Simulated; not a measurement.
## BeS (F-43m): from the cell to its phonons

Aim: the phonons of BeS (F-43m) at a cell relaxed beforehand at this level. After the zone centre comes a 4×4×4 q mesh on a 8×8×8 k mesh.

Calculated with an electronic-structure code; DFT LDA, scalar-relativistic, plane waves, PAW; PAW set soft_1.

The database entry behind the starting cell differs from later determinations by our own check (0.1 to 0.3 % short, probably kX units), so it need not match the best structure at ambient conditions.

## Step 1: Set-up

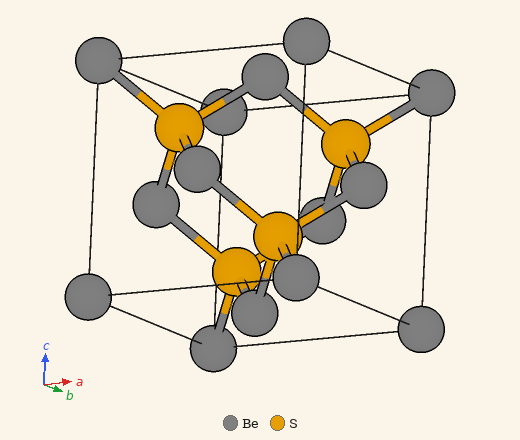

Start, viewed from a free direction; beryllium grey, sulfur orange. This picture shows the conventional cell, with its axes. Bonds to atoms that aren't drawn are left out. Some periodic images of atoms are drawn too.

## Step 2: Linear response at the zone centre

The cell comes from relaxations at this level that are not shown. The zone centre comes first: it holds the modes that light can see, as far as symmetry allows. The response to a homogeneous field gives the Born charges and the dielectric tensor.

File input.yaml:

```yaml
crystal:
  lattice:
    - [0.0, 2.3980410809, 2.3980410809]
    - [2.3980410809, 0.0, 2.3980410809]
    - [2.3980410809, 2.3980410809, 0.0]
  atoms:
    - { symbol: Be, position: [0.0, 0.0, 0.0] }
    - { symbol: S, position: [0.25, 0.25, 0.25] }
kpoints:
  mp_grid: { grid: [8, 8, 8] }
hamiltonian:
  xc: lda
  pseudopotentials: { kind: paw, paw: { folder: soft_1 }, xc_functional: pbe }
scf:
  occupations: { method: fixed }
output:
  eigenvalues: true
phonons:
  method: dfpt
  dielectric: true
  rigid_motions: translations
```

On the command line:

```console
$ dft run input.yaml --threads 4 --pin off --max-ram 10240MiB --backend cpu --events-out ev --progress --plain --runs-dir out
```

Numbers of over 12 decimals in the logs are rounded to 6 here.

Log:

```text
Engine: dft, aarch64-unknown-linux-gnu
Pseudopotentials: kind: paw
Pseudopotential: Be, paw, valence charge 2, recommended cutoff 420 eV (normal), soft_1/Be.paw
Pseudopotential: S, paw, valence charge 6, recommended cutoff 420 eV (normal), soft_1/S.paw
Functional definition: SPW92
  exchange = slater_x
  correlation = pw_c
Crystal: 2 atoms, lattice volume = 27.580 Å³
Basis set: ecut = 420 eV, 537 PW (Γ), exchange–correlation on 48×48×48 points (8 copies of the dense FFT grid, shifted against one another)
Bands: 8, of which v1, the nominal top of the filled ones, is band 4 counted from 1 (3 counted from 0)
Symmetry: 24 space group operations
k-points: 95 of 512 (irreducible under 4 space group operations, time reversal used)
Non-local potential: Be, projectors of the file, l = 0: 2, l = 1: 2, l = 2: 1
Non-local potential: S, projectors of the file, l = 0: 2, l = 1: 2, l = 2: 1
PAW form: soft (Blöchl's): semilocal exchange-correlation on the pseudo side does not see the compensation charge
PAW frozen core: Be, regenerated for the run's functional, and the local potential with it (the file was generated under x = pbe(κ = 0.804, μ = 0.219515), c = pbe(β = 0.066725))
PAW frozen core: S, regenerated for the run's functional, and the local potential with it (the file was generated under x = pbe(κ = 0.804, μ = 0.219515), c = pbe(β = 0.066725))
PAW one-centre angular grid: Be, 110 points (default); XC on 64 Gauss nodes
PAW one-centre angular grid: S, 110 points (default); XC on 64 Gauss nodes
Initial density: superposition of atomic densities (chi_scale 0.1, normalization cell, long waves kept (reshape's long-wave potential 0.00 eV rms))
Initial wavefunctions: pseudopotential atomic-orbital guess
Functional: x = slater, c = lda
SCF iter   1: F=—  HF=-960.233470 eV  |F-HF|=—  |Δ(HF+E_count)|=         —  Δρ=4.61e-2  dr2=5.71e-1  ethr=3.10e-3  ⟨swp⟩=4.8  Hψ=5562  notcnv=0  defer=130
preconditioner: auto → none  [insulator: Δε(μ)=3.219 eV  Ē_g=12.979 eV  n_scr=0 (ndim 8)  ℏωp=20.0 eV  f_vac=0.000  ε∞_Penn≈3.4]
SCF iter   2: F=—  HF=-960.044924 eV  |F-HF|=—  |Δ(HF+E_count)|=   1.89e-1  Δρ=1.89e-2  dr2=8.19e-2  ethr=3.10e-3  ⟨swp⟩=2.8  Hψ=1921  notcnv=0  defer=171
SCF iter   3: F=—  HF=-960.020110 eV  |F-HF|=—  |Δ(HF+E_count)|=   2.48e-2  Δρ=3.38e-3  dr2=4.67e-3  ethr=1.02e-3  ⟨swp⟩=3.0  Hψ=1331  notcnv=0  defer=179
SCF iter   4: F=—  HF=-960.018567 eV  |F-HF|=—  |Δ(HF+E_count)|=   1.54e-3  Δρ=9.17e-4  dr2=1.57e-4  ethr=5.84e-5  ⟨swp⟩=2.5  Hψ=1279  notcnv=0  defer=179
SCF iter   5: F=—  HF=-960.018556 eV  |F-HF|=—  |Δ(HF+E_count)|=   1.12e-5  Δρ=1.50e-4  dr2=8.11e-6  ethr=1.96e-6  ⟨swp⟩=2.3  Hψ=1135  notcnv=0  defer=179
SCF iter   6: F=—  HF=-960.018554 eV  |F-HF|=—  |Δ(HF+E_count)|=   2.26e-6  Δρ=5.88e-6  dr2=7.29e-9  ethr=1.01e-7  ⟨swp⟩=2.5  Hψ=1155  notcnv=0  defer=1
SCF iter   7: F=—  HF=-960.018554 eV  |F-HF|=—  |Δ(HF+E_count)|=   1.45e-7  Δρ=5.58e-7  dr2=6.90e-11  ethr=1.25e-12  ⟨swp⟩=7.1  Hψ=5788  notcnv=0
SCF iter   8: F=-960.018554 eV  HF=-960.018554 eV  |F-HF|=1.14e-13  |Δ(HF+E_count)|=  1.44e-11  Δρ=2.89e-8  dr2=3.07e-13  ethr=1.00e-12  ⟨swp⟩=4.1  Hψ=3409  notcnv=0
SCF 1 converged in 8 iterations: F = -960.018554 eV  dr2 = 3.07e-13
  greatest PAW one-centre occupation: 0.840 electrons in one spin orbital (limit 2), on the S atom at site 1 (counted from 0), in its partial waves of l = 0
DFPT response loops at Γ: preconditioner auto → none (the input reference at scf.mixing.eps_inf says where Resta's filter doesn't serve); β = 0.50; Broyden in place of MSR1
── the response to a field inside a basis, on 8×8×8 k-points: an SCF that follows is theirs, and a resumed run solves both again ──
Bands: 5, of which v1, the nominal top of the filled ones, is band 4 counted from 1 (3 counted from 0)
k-points: 60 of 512 (irreducible under 6 space group operations, time reversal used)
Initial density: handed on by an earlier stage of this run
Initial wavefunctions: pseudopotential atomic-orbital guess (no wavefunctions were taken with the density)
Eigensolver: Dense (60 Hₖ)
SCF iter   1: F=—  HF=-960.018778 eV  |F-HF|=—  |Δ(HF+E_count)|=         —  Δρ=1.77e-4  dr2=9.63e-7  ethr=1.00e-1
preconditioner: auto → none  [insulator: Δε(μ)=3.086 eV  Ē_g=10.463 eV  n_scr=0 (ndim 8)  ℏωp=20.0 eV  f_vac=0.000  ε∞_Penn≈4.7]
SCF iter   2: F=—  HF=-960.018779 eV  |F-HF|=—  |Δ(HF+E_count)|=   8.75e-7  Δρ=8.95e-5  dr2=2.44e-7  ethr=1.20e-8
SCF iter   3: F=-960.018780 eV  HF=-960.018780 eV  |F-HF|=2.23e-9  |Δ(HF+E_count)|=   3.02e-7  Δρ=2.76e-6  dr2=2.86e-9  ethr=3.05e-9
SCF 1 converged in 3 iterations: F = -960.018780 eV  dr2 = 2.86e-9
DFPT response loops at Γ: mixed as the last ones told, above
SCF converged after 8 iterations
Free energy (F): -960.018554 eV
Harris-Foulkes:  -960.018554 eV  (|F-HF|=1.14e-13)
Internal energy: -960.018554 eV  (E = F + TS)
E sigma→0 (E₀):  -960.018554 eV
Fermi energy:    5.554626 eV
--- Per-component energies (eV) ---
  E_band       = 2.153731
  E_kinetic    = 128.903461
  E_local      = -117.866616  (includes V_loc(G=0)·N_el)
  E_nonlocal   = 39.538695
  E_hartree    = 34.193084
  E_xc         = -109.287385
  E_vxc        = -104.851641  (∫ρ·V_xc dr)
  E_paw        = -631.481046  (= ΣΔE_a)
  E_vpaw       = -11.956333  (= ΣTr[D̂ρ^β])
  E_aug_tail   = -0.000000  (compensation charges beyond the density's cutoff)
  E_ewald      = -304.202231
  E_core_change = 0.183485  (= ΣΔE_core)
  E_smearing   = -0.000000  (= −TS)
  E_closure    = 0.000000  (closes the sum)
  Σ components = -960.018554   (vs F -960.018554, Δ=0.00e0)
--- Band table (eV; the first three rows and the last of 95) ---
  k-point 0: bands = ["-8.3429", "5.5546", "5.5546", "5.5546", "11.0572", "11.0572", "11.0572", "11.4975"]
  k-point 1: bands = ["-8.1566", "4.2949", "5.3405", "5.3405", "11.0486", "11.4300", "11.4300", "12.7812"]
  k-point 2: bands = ["-7.6405", "2.1019", "4.9191", "4.9191", "11.0426", "11.9873", "11.9873", "14.8821"]
  k-point 94: bands = ["-5.9806", "1.1813", "1.4452", "1.9827", "11.8796", "13.4198", "13.9255", "14.5087"]
--- Phonons (Γ-DFPT): 2 representative perturbations + reference, on 95 of 512 k-points (Σ response iterations 6) ---
  k mesh reduced under 4 symmetry operations, with k and −k counted as one. Each operation leaves every solved perturbation unchanged. A smaller set is not considered because the run solves the response to a homogeneous field
  ASR residual: 1.469e-5 → 0.000e0 eV/Å²; symmetrization residual: 1.024e-7 eV/Å²
  ASR residual per site (eV/Å²): 2.80e-6 1.47e-5
  Γ frequencies (cm⁻¹): 0.00 0.00 0.00 592.74 592.74 592.74
  ε∞ (high-frequency dielectric tensor):
        5.428215     0.000000    -0.000000
        0.000000     5.428215     0.000000
       -0.000000     0.000000     5.428215
  ε⁰ (static dielectric tensor: ions relaxed, cell fixed):
        7.138478    -0.000000    -0.000000
       -0.000000     7.138478    -0.000000
       -0.000000    -0.000000     7.138478
  ε⁰ − ε∞ (ionic part):
        1.710263    -0.000000    -0.000000
       -0.000000     1.710263    -0.000000
       -0.000000    -0.000000     1.710263
  softest optical mode at Γ: 592.74 cm⁻¹; the repairs (sum rule, projections) moved no ω² at Γ by more than (0.38 cm⁻¹)²
  Born effective charges Z* (e; rows j = field, columns β = displacement):
    site 0:
         1.53925   -0.00000   -0.00000
        -0.00000    1.53925   -0.00000
        -0.00000    0.00000    1.53925
    site 1:
        -1.53925    0.00000    0.00000
         0.00000   -1.53925    0.00000
         0.00000   -0.00000   -1.53925
  Z* charge neutrality: 5.674e-6 e pre-enforcement
  solved inside a basis spanned on kpoints, on 8×8×8 k-points, its susceptibility summed on 12×12×12: ε∞ is read to err by 1.4e-2, Z* by 6.4e-3 e (field_mesh: kpoints solves on kpoints); Z* is corrected for what the basis lacks
  optical modes at Γ without the LO–TO term, one row a degenerate level:
      ω (cm⁻¹)  modes    IR ((D/Å)²/amu)
        592.74      3            23.3108
  optical modes at Γ + LO–TO along q̂ = [1.0000, 0.0000, 0.0000]:
      ω (cm⁻¹)  modes    IR ((D/Å)²/amu)
        592.74      2            15.5405
        679.74      1             7.7703
  optical modes at Γ + LO–TO along q̂ = [0.0000, 1.0000, 0.0000]:
      ω (cm⁻¹)  modes    IR ((D/Å)²/amu)
        592.74      2            15.5405
        679.74      1             7.7703
  optical modes at Γ + LO–TO along q̂ = [0.0000, 0.0000, 1.0000]:
      ω (cm⁻¹)  modes    IR ((D/Å)²/amu)
        592.74      2            15.5405
        679.74      1             7.7703
```

Wall time 5.1 s (4 threads of Arm Neoverse V1, shared host); peak memory 0.36 GiB; 17 s of CPU time.

Numbers from this step:

```
gap on the k-mesh                                       : 2.825 eV
volume per atom                                         : 13.79 Å³
sum-rule residual before enforcement                    : 1.47e-5 eV/Å²
miss of the charge sum rule                             : 5.67e-6 e
estimated error of the dielectric tensor                : 0.01397
estimated error of the Born charges                     : 0.006417 e
point group                                             : -43m
highest optical mode at the zone centre (no LO-TO term) : 592.7 cm⁻¹
lowest optical zone-centre mode                         : 592.7 cm⁻¹
mean high-frequency dielectric constant                 : 5.428
largest Born charge (third of the trace)                : 1.539 e
mean static dielectric constant                         : 7.138
top of the zone-centre spectrum with the field          : 679.7 cm⁻¹
```

Without the LO-TO term. Patterns of degenerate modes are one choice out of their space. The modes at Γ (shares of kinetic energy by element, %):

| mode | frequency (cm⁻¹) | symmetry | Be % | S % |
| --- | --- | --- | --- | --- |
| 1 | 0.0 | acoustic | 22 | 78 |
| 2 | 0.0 | acoustic | 22 | 78 |
| 3 | 0.0 | acoustic | 22 | 78 |
| 4 | 592.7 | T2 | 78 | 22 |
| 5 | 592.7 | T2 | 78 | 22 |
| 6 | 592.7 | T2 | 78 | 22 |

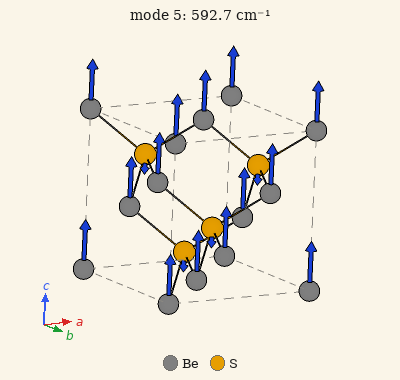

Displacement patterns of mode 5 at Γ; arrows are exaggerated. Bonds to atoms that aren't drawn are left out. Some periodic images of atoms are drawn too.

Optical modes at the zone centre, without and with the macroscopic field of the longitudinal modes; each column is sorted by frequency, so a row need not hold one and the same mode. Modes with and without the field, by row:

| rank among optical modes | no field (cm⁻¹) | q along (1, 0, 0) (cm⁻¹) |
| --- | --- | --- |
| 1 | 592.7 | 592.7 |
| 2 | 592.7 | 592.7 |
| 3 | 592.7 | 679.7 |

Born charge (rows field, columns displacement) (e), principal values of the symmetric part by kind of site:

| atom | atoms with these values | low | middle | high | mean |
| --- | --- | --- | --- | --- | --- |
| Be1 | 1 | 1.54 | 1.54 | 1.54 | 1.54 |
| S2 | 1 | -1.54 | -1.54 | -1.54 | -1.54 |

In full for S2:

```
-1.54  0.00  0.00
 0.00 -1.54  0.00
 0.00  0.00 -1.54
```

High-frequency dielectric tensor:

```
5.43 0.00 0.00
0.00 5.43 0.00
0.00 0.00 5.43
```

Static dielectric tensor (ions relaxed, fixed cell):

```
7.14 0.00 0.00
0.00 7.14 0.00
0.00 0.00 7.14
```

Transverse modes. Lines of the infrared spectrum (strongest = 100):

| position (cm⁻¹) | label | relative intensity |
| --- | --- | --- |
| 593 | T2 | 100 |

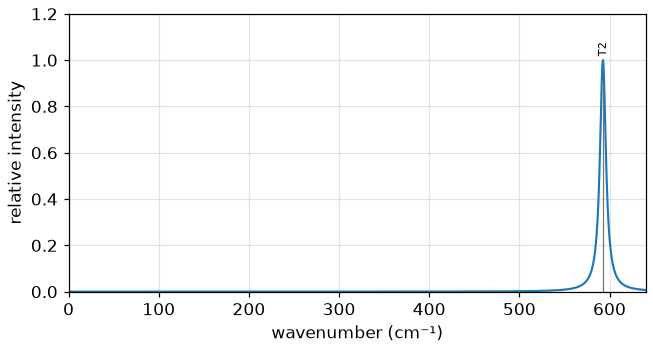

The infrared spectrum, broadened with Lorentzians of width 8 cm⁻¹; bars mark the lines.

Before it was imposed, the acoustic sum rule was missed by 1.5e-5 eV/Å² and the charge sum rule by 5.7e-6 e. Small misses are needed for a sound result but don't prove that mesh and cutoff are converged. The lowest optical mode is real, 593 cm⁻¹.

(Continued in part 2 of 2.)

[Logs are printed without paths, hosts, clocks, repeated set-up lines and the standing remarks that a program may print on its own settings, such as how far it seeks lower states.]

[Hosts, paths, dates, database ids (printed as entryN), source tags and the programs' standing remarks are cut or masked in the printed files.]
